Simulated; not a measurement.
# k-point convergence of GW for Lu2CCl2 (layers cut from the bulk crystal)

How dense a mesh does GW need for Lu2CCl2 (layers cut from the bulk crystal), and how does the time grow?

Method: G0W0 on PBEsol, plane waves, PAW.

In doubt: one-shot GW on d or f shells is unsure, so the values of those runs are not to be relied on.

## Step 1: Starting point

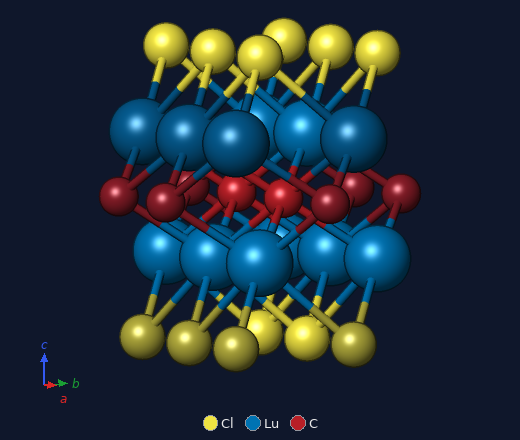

The cell as given, from the side, with the c axis up (chlorine yellow, lutetium blue, carbon red). 2×1×1 cells are drawn. Some periodic images of atoms are drawn too.

The cell holds 5 atoms: 2 Cl, 2 Lu and 1 C. Cell: a = 3.531 Å, b = 3.531 Å, c = 35.200 Å, α = 90.0°, β = 90.0°, γ = 120.0°. It derives from Lu2CCl2. Vacuum lies along c.

The structure was relaxed with PBEsol-D3(BJ). The runs that relaxed it are not among those shown. Spin-orbit coupling is left out unless a step names it. The default PAW set here is soft_2. Its files were made with PBE. The Coulomb interaction is cut off across the vacuum.

## Step 2: The 3×3×1 mesh

Now the one-shot GW correction: screening in the RPA, then the self-energy of the levels asked for.

File input.yaml:

```yaml
crystal:
  lattice:
    - [3.5308224587, 0.0, 0.0]
    - [-1.7654112294, 3.0577819455, 0.0]
    - [0.0, 0.0, 35.2]
  atoms:
    - { symbol: Cl, position: [0.2762067727, 0.7237932273, 0.4147911811] }
    - { symbol: Lu, position: [0.9428734393, 0.0571265607, 0.4635571155] }
    - { symbol: C, position: [0.609540106, 0.390459894, 0.5] }
    - { symbol: Lu, position: [0.2762067727, 0.7237932273, 0.5364428845] }
    - { symbol: Cl, position: [0.9428734393, 0.0571265607, 0.5852088189] }
  periodic: [true, true, false]
kpoints:
  mp_grid: { grid: [3, 3, 1] }
hamiltonian:
  xc: pbesol
scf:
  occupations: { method: fixed }
gw:
  n_empty_bands: 210
  ecut_chi: 39.0
  qp_bands: [v2, c2]
  qp_kpoints: band_edges
  screening: { model: contour_deformation }
```

Command:

```console
$ dft run input.yaml --threads 4 --pin off --max-ram 17510MiB --backend cpu --events-out ev --progress --plain --runs-dir out
```

Numbers of over 12 decimals in the logs are rounded to 6 here.

The log of the run:

```text
Engine: dft, aarch64-unknown-linux-gnu
Pseudopotentials: kind: paw
Pseudopotential: Cl, paw, valence charge 7, recommended cutoff 420 eV (normal), Cl.paw
Pseudopotential: Lu, paw, valence charge 25, recommended cutoff 420 eV (normal), Lu.paw
Pseudopotential: C, paw, valence charge 4, recommended cutoff 420 eV (normal), C.paw
Functional definition: PBEsol
  exchange = pbesol_x
  correlation = pbesol_c
Crystal: 5 atoms, lattice volume = 380.036 Å³
Basis set: ecut = 420 eV, 7383 PW (Γ)
Bands: 41, of which v1, the nominal top of the filled ones, is band 34 counted from 1 (33 counted from 0)
Symmetry: 12 space group operations
Space group: P-3m1 (ITA 164), of the structure as read, at distance tolerance 7.2e-5 Å
k-points: 3 of 9
Non-local potential: Cl, projectors of the file, l = 0: 2, l = 1: 2, l = 2: 2
Non-local potential: Lu, projectors of the file, l = 0: 3, l = 1: 2, l = 2: 2, l = 3: 3
Non-local potential: C, projectors of the file, l = 0: 2, l = 1: 2, l = 2: 1
PAW form: soft (Blöchl's): semilocal exchange-correlation on the pseudo side does not see the compensation charge
PAW frozen core: Cl, regenerated for the run's functional, and the local potential with it (the file was generated under x = pbe(κ = 0.804, μ = 0.219515), c = pbe(β = 0.066725))
PAW frozen core: Lu, regenerated for the run's functional, and the local potential with it (the file was generated under x = pbe(κ = 0.804, μ = 0.219515), c = pbe(β = 0.066725))
PAW frozen core: C, regenerated for the run's functional, and the local potential with it (the file was generated under x = pbe(κ = 0.804, μ = 0.219515), c = pbe(β = 0.066725))
PAW one-centre angular grid: Cl, 110 points (default); XC on 64 Gauss nodes
PAW one-centre angular grid: Lu, 590 points (default); XC on 64 Gauss nodes
PAW one-centre angular grid: C, 110 points (default); XC on 64 Gauss nodes
Initial density: superposition of atomic densities (neutral atoms: chi_scale 0, normalization atom), corrected by the library's trained network
Initial wavefunctions: pseudopotential atomic-orbital guess
Functional: x = pbesol(κ = 0.804, μ = 0.123457), c = pbesol(β = 0.046)
SCF iter   1: F=—  HF=-31598.898396 eV  |F-HF|=—  |Δ(HF+E_count)|=         —  Δρ=1.94e-3  dr2=2.39e-2  ethr=1.77e-3  ⟨swp⟩=7.7  Hψ=679  notcnv=0  defer=12
preconditioner: auto → Resta (q_TF=auto, 2.048 Å⁻¹)  ε∞=2.3  [insulator: Δε(μ)=1.129 eV  Ē_g=13.147 eV  n_scr=22 (ndim 8)  ℏωp=15.2 eV  f_vac=0.743  ε∞_Penn≈2.3  vacuum switching on, ρ_ref=1.3e-2 e/Å³]
SCF iter   2: F=—  HF=-31598.895122 eV  |F-HF|=—  |Δ(HF+E_count)|=   3.27e-3  Δρ=8.46e-4  dr2=1.93e-3  ethr=3.52e-5  ⟨swp⟩=3.7  Hψ=332  notcnv=0  defer=14
SCF iter   3: F=—  HF=-31598.895166 eV  |F-HF|=—  |Δ(HF+E_count)|=   4.43e-5  Δρ=3.80e-4  dr2=4.34e-4  ethr=2.84e-6  ⟨swp⟩=4.0  Hψ=304  notcnv=0  defer=14
SCF iter   4: F=—  HF=-31598.895240 eV  |F-HF|=—  |Δ(HF+E_count)|=   7.38e-5  Δρ=1.55e-4  dr2=7.34e-5  ethr=6.39e-7  ⟨swp⟩=3.3  Hψ=282  notcnv=0  defer=14
SCF iter   5: F=—  HF=-31598.895229 eV  |F-HF|=—  |Δ(HF+E_count)|=   1.06e-5  Δρ=5.42e-5  dr2=9.02e-6  ethr=1.08e-7  ⟨swp⟩=3.7  Hψ=297  notcnv=0  defer=14
SCF iter   6: F=—  HF=-31598.895226 eV  |F-HF|=—  |Δ(HF+E_count)|=   3.38e-6  Δρ=1.92e-5  dr2=1.34e-6  ethr=1.33e-8  ⟨swp⟩=4.0  Hψ=321  notcnv=0  defer=14
SCF iter   7: F=—  HF=-31598.895226 eV  |F-HF|=—  |Δ(HF+E_count)|=   2.30e-7  Δρ=7.27e-6  dr2=1.60e-7  ethr=1.97e-9  ⟨swp⟩=2.7  Hψ=220  notcnv=0  defer=14
SCF iter   8: F=-31598.895226 eV  HF=-31598.895226 eV  |F-HF|=1.80e-8  |Δ(HF+E_count)|=   2.51e-7  Δρ=2.30e-6  dr2=1.38e-8  ethr=1.47e-10  ⟨swp⟩=20.7  Hψ=838  notcnv=0
SCF 1 converged in 8 iterations: F = -31598.895226 eV  dr2 = 1.38e-8
[...]
NSCF: frozen V_eff on 3 k-points
G₀W₀ screening: q 1/3
[... further progress lines ...]
NSCF: frozen V_eff on 1 k-points
SCF converged after 8 iterations
Free energy (F): -31598.895226 eV
Harris-Foulkes:  -31598.895226 eV  (|F-HF|=1.80e-8)
Internal energy: -31598.895226 eV  (E = F + TS)
E sigma→0 (E₀):  -31598.895226 eV
Fermi energy:    -5.587823 eV
--- Per-component energies (eV) ---
  E_band       = -1130.848567
  E_kinetic    = 1256.607918
  E_local      = -274363.893259  (includes V_loc(G=0)·N_el)
  E_nonlocal   = 1246.456263
  E_hartree    = 135427.892286
  E_xc         = -697.044735
  E_vxc        = -822.954413  (∫ρ·V_xc dr)
  E_paw        = -15889.233096  (= ΣΔE_a)
  E_vpaw       = 697.138453  (= ΣTr[D̂ρ^β])
  E_aug_tail   = 0.000247  (compensation charges beyond the density's cutoff)
  E_ewald      = 121417.756850
  E_core_change = 2.562300  (= ΣΔE_core)
  E_smearing   = -0.000000  (= −TS)
  E_closure    = 0.000000  (closes the sum)
  Σ components = -31598.895226   (vs F -31598.895226, Δ=0.00e0)
--- Band table (eV) ---
  k-point 0: bands = [... 30 lower, -8.1985, -6.7742, -5.5878, -5.5878, -2.4108, -2.4108, -2.2325, -1.4673 (-1.4673°), ... 3 higher]
  k-point 1: bands = [... 30 lower, -8.5114, -7.0373, -6.4567, -5.7440, -4.4520, -1.3261, -0.9356, -0.3632, ... 3 higher]
  k-point 2: bands = [... 30 lower, -8.8791, -7.0995, -7.0995, -6.0969, -2.0507, -1.6086, -1.6086, -0.1209, ... 3 higher]
  ° read free of the cell's end (the report's vacuum.weakly_bound_levels)
--- G₀W₀: contour deformation, 7 samples at zero and on the imaginary axis and 1 off it, 9 q-points, 210 empty bands' worth ---
  eigenvalues of the whole cell's RPA ε∞ on this k-mesh (on a slab, of 1 + 4πα/V) = 1.1930, 6.6261, 6.6261; static W/v taken at q = 0 is 0.335321
  bands read: the sum over 244 bands ends inside a degenerate multiplet in 1 slot, whose members it reads at an even weight; the widest, k=0: bands 244 to 245 (counted from 1) at 1/2 each
  gw.qp_kpoints: band_edges: 3 of 3 stored k-points solved, in 1 pass; an edge of the gap read off the rows below is read off those points alone
    ik  band        ε_KS         Σx   Σc(E_QP)       V_xc       Z   E_QP_lin       E_QP  E_QP is
     0    33     -5.5878   -20.8438     2.7878   -18.0639  0.6790    -5.5799    -5.5799  root
     0    34     -5.5878   -20.8438     2.7878   -18.0639  0.6790    -5.5799    -5.5799  root
     0    35     -2.4108    -9.1284    -4.7188   -14.6114  0.7225    -1.5634    -1.6466  root
     0    36     -2.4108    -9.1284    -4.7188   -14.6114  0.7225    -1.5634    -1.6466  root
     1    33     -6.4567   -18.8341     2.7289   -16.1187  0.6693    -6.4433    -6.4432  root
     1    34     -5.7440   -20.1261     2.8662   -17.2987  0.6754    -5.7053    -5.7051  root
     1    35     -4.4520    -8.9492    -3.9413   -13.4056  0.6980    -3.9153    -3.9369  root
     1    36     -1.3261    -8.7897    -4.4328   -13.8725  0.7061    -0.6335    -0.6761  root
     2    33     -7.0995   -18.7280     3.0271   -15.6988  0.6651    -7.1015    -7.1015  root
     2    34     -6.0969   -18.5089     2.7227   -15.8703  0.6716    -6.0134    -6.0129  root
     2    35     -2.0507    -9.5286    -4.4557   -14.6398  0.6957    -1.3522    -1.3952  root
     2    36     -1.6086   -10.0271    -4.5044   -15.2529  0.6923    -0.8354    -0.8872  root
```

The job ended after 16 s (4 threads of Arm Neoverse V2, shared host; peak memory 1.2 GiB).

In the SCF lines HF is the Harris–Foulkes energy and dr2 the Hartree energy of the density residual, in eV; the loop may stop once dr2 is under the threshold and the program's other checks hold. Hψ counts applications of the Hamiltonian.

Numbers from this step:

```
bands summed                                 : 244
plane waves in the screening matrix          : 197
q-points in the mesh                         : 9
G0W0 gap on the mesh                         : 1.643 eV
k of the valence top                         : 0, 0, 0
k of the conduction bottom                   : 0, 0.3333, 0
starting gap on the mesh                     : 1.136 eV
Z at the valence top                         : 0.6790
Z at the conduction bottom                   : 0.6980
least direct G0W0 gap on the computed points : 1.768 eV
```

The gap on the mesh goes from 1.14 eV to 1.64 eV, a correction of +0.51 eV. Between the two edge states, bare exchange in place of the xc potential would open the gap by 7.24 eV, and correlation takes back 6.73 eV.

## Step 3: The 6×6×1 mesh

A second mesh at equal bands and cutoff isolates the sampling error.

input.yaml: that of step 2 with these lines changed.

```diff
@@ -13,3 +13,3 @@
 kpoints:
-  mp_grid: { grid: [3, 3, 1] }
+  mp_grid: { grid: [6, 6, 1] }
 hamiltonian:
```

The log of the run:

```text
[...]
Crystal: 5 atoms, lattice volume = 380.036 Å³
Basis set: ecut = 420 eV, 7383 PW (Γ)
Bands: 41, of which v1, the nominal top of the filled ones, is band 34 counted from 1 (33 counted from 0)
Symmetry: 12 space group operations
[...]
k-points: 7 of 36
[...]
SCF iter   1: F=—  HF=-31599.138015 eV  |F-HF|=—  |Δ(HF+E_count)|=         —  Δρ=2.84e-3  dr2=5.01e-2  ethr=1.77e-3  ⟨swp⟩=7.4  Hψ=1518  notcnv=0  defer=32
[...]
SCF iter   8: F=-31599.126801 eV  HF=-31599.126801 eV  |F-HF|=1.61e-8  |Δ(HF+E_count)|=   3.08e-7  Δρ=2.17e-6  dr2=1.15e-8  ethr=1.47e-10  ⟨swp⟩=20.3  Hψ=1850  notcnv=0
SCF 1 converged in 8 iterations: F = -31599.126801 eV  dr2 = 1.15e-8
[...]
NSCF: frozen V_eff on 7 k-points
G₀W₀ screening: q 1/7
[... further progress lines ...]
SCF converged after 8 iterations
Free energy (F): -31599.126801 eV
[...]
Internal energy: -31599.126801 eV  (E = F + TS)
[...]
2    34     -5.7854   -19.9171     2.4970   -17.3635  0.6682    -5.8423    -5.8420  root
     2    35     -4.4352    -9.1553    -3.6473   -13.4175  0.6956    -3.7497    -3.8202  root
     2    36     -1.3221    -8.8012    -4.3731   -13.8700  0.6873    -0.5261    -0.6265  root ?
[...]
3    36     -1.2350    -8.6505    -4.3431   -13.7692  0.6934    -0.3366    -0.4594  root ?
[...]
4    36     -2.6509    -9.5660    -4.2704   -14.5276  0.6815    -1.8548    -1.9597  root ?
[...]
5    34     -6.2580   -18.3117     2.5863   -15.6551  0.6613    -6.3288    -6.3283  root
     5    35     -3.6471   -10.2776    -3.6234   -14.5307  0.6800    -2.9428    -3.0174  root
     5    36     -1.5800    -9.6359    -4.5340   -14.8918  0.6816    -0.7439    -0.8580  root ?
     6    33     -7.1246   -18.8728     3.0061   -15.7728  0.6320    -7.2194    -7.2185  root
     6    34     -6.1316   -18.6061     2.6143   -15.9201  0.6631    -6.2038    -6.2033  root
     6    35     -2.0393    -9.4559    -4.4739   -14.6389  0.6822    -1.2272    -1.3302  root ?
     6    36     -1.6064    -9.9733    -4.5492   -15.2503  0.6911    -0.7371    -0.8787  root ?
[key lines of the parts left out:]
Fermi energy:    -5.629053 eV
```

It took 76 s on 4 threads; peak memory 1.6 GiB.

Numbers from this step:

```
bands summed                                 : 244
plane waves in the screening matrix          : 197
q-points in the mesh                         : 36
G0W0 gap on the mesh                         : 1.481 eV
k of the valence top                         : 0, 0, 0
k of the conduction bottom                   : 0, -0.5, 0
starting gap on the mesh                     : 0.7531 eV
Z at the valence top                         : 0.6729
Z at the conduction bottom                   : 0.6979
least direct G0W0 gap on the computed points : 1.538 eV
```

Against the run with 3×3×1 mesh, 210 empty bands, screening to 39 eV, the gap moves by −0.16 eV, while the start moved by −0.38 eV. A band edge is found at another k point on this mesh.

## Step 4: The 9×9×1 mesh

input.yaml: that of step 3 with these lines changed.

```diff
@@ -13,3 +13,3 @@
 kpoints:
-  mp_grid: { grid: [6, 6, 1] }
+  mp_grid: { grid: [9, 9, 1] }
 hamiltonian:
```

The log of the run:

```text
[...]
Crystal: 5 atoms, lattice volume = 380.036 Å³
Basis set: ecut = 420 eV, 7383 PW (Γ)
Bands: 41, of which v1, the nominal top of the filled ones, is band 34 counted from 1 (33 counted from 0)
Symmetry: 12 space group operations
[...]
k-points: 12 of 81
[...]
10    36     -1.7029    -9.7406    -4.4535   -14.9824  0.7131    -0.7967    -0.9145  root ?
    11    33     -7.1317   -18.8900     2.9813   -15.7839  0.6375    -7.2580    -7.2566  root
    11    34     -6.1389   -18.6204     2.5730   -15.9275  0.6765    -6.2601    -6.2588  root
    11    35     -2.0393    -9.4499    -4.4046   -14.6396  0.6766    -1.1880    -1.2542  root ?
    11    36     -1.6087    -9.9682    -4.4807   -15.2504  0.7117    -0.6983    -0.8073  root ?
[key lines of the parts left out:]
SCF converged after 8 iterations
Free energy (F): -31599.138754 eV
Fermi energy:    -5.637422 eV
```

Run time: 3.6 min. Hardware: 4 threads; peak memory 1.6 GiB; 14 min of CPU time.

Numbers from this step:

```yaml
bands_summed: 244
plane_waves_in_the_screening_matrix: 197
g0w0_gap_on_the_mesh: 1.649 eV
k_of_the_valence_top: 0, 0, 0
k_of_the_conduction_bottom: 0, 0.4444, 0
starting_gap_on_the_mesh: 0.8127 eV
least_direct_g0w0_gap_on_the_computed_points: 1.699 eV
```

Against the run with 6×6×1 mesh, 210 empty bands, screening to 39 eV, the gap moves by +0.17 eV, while the start moved by +0.06 eV. A band edge is found at another k point on this mesh.

## Step 5: The meshes together

Times are wall times on 4 threads of Arm Neoverse V2, shared host, good to a factor of about two.

```csv
mesh,points,irreducible,start (eV),G0W0 (eV),shift (eV),mean of 1 + 4πα/V (set by the cell height),time
3×3×1,9,3,1.136,1.643,+0.507,4.82,16 s
6×6×1,36,7,0.753,1.481,+0.728,3.74,76 s
9×9×1,81,12,0.813,1.649,+0.836,3.09,3.6 min
```

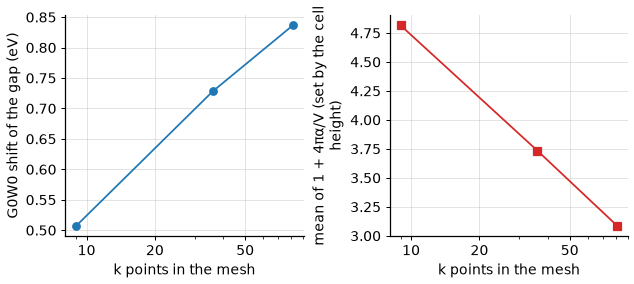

Shift and screening against the mesh.

## Step 6: Outcome

```
3×3×1    : 1.643 eV (shift +0.507)
6×6×1    : 1.481 eV (shift +0.728)
9×9×1    : 1.649 eV (shift +0.836)
settings : PBEsol start, 210 empty bands, 39 eV
```

**Reading.** The shift is +0.51 eV on 3×3×1 and +0.84 eV on 9×9×1. On 9×9×1 the edges lie at Γ and (0.000, 0.444, 0.000), on 6×6×1 at Γ and (0.000, 0.500, 0.000), so these two shifts belong to different pairs of states. The mean of 1 + 4πα/V (set by the cell height) ranges from 3.09 to 4.82 and ends at 3.09; the coarsest mesh overstates it. The starting gap changes too, by 0.38 eV, since the meshes hold different points and converge the density differently. From 9 to 81 points the time grows 13-fold. Bands and cutoff are modest here, so the values stand off the basis limit. Mesh or cutoff lie under what a gap needs, so these runs test behaviour and cost; their gaps are not to be quoted. The mesh in the plane is coarse for a sheet; gap and any exciton binding can still move on denser ones. The many-body steps are scalar-relativistic: spin-orbit coupling is not in them.

[Paths, hosts, dates, memory and timing lines, banners, echoed tables and standing remarks are left out of the program output.]

[Logs are printed without paths, hosts, clocks, repeated set-up lines and the standing remarks that a program may print on its own settings, such as how far it seeks lower states.]

[Runs of the session that timed out or met a known fault of the program may be left out.]

[Cells called generated may have been cut or substituted from an entry of the Crystallography Open Database or the Materials Project.]

[Hosts, paths, dates, database ids (printed as entryN), source tags and the programs' standing remarks are cut or masked in the printed files.]
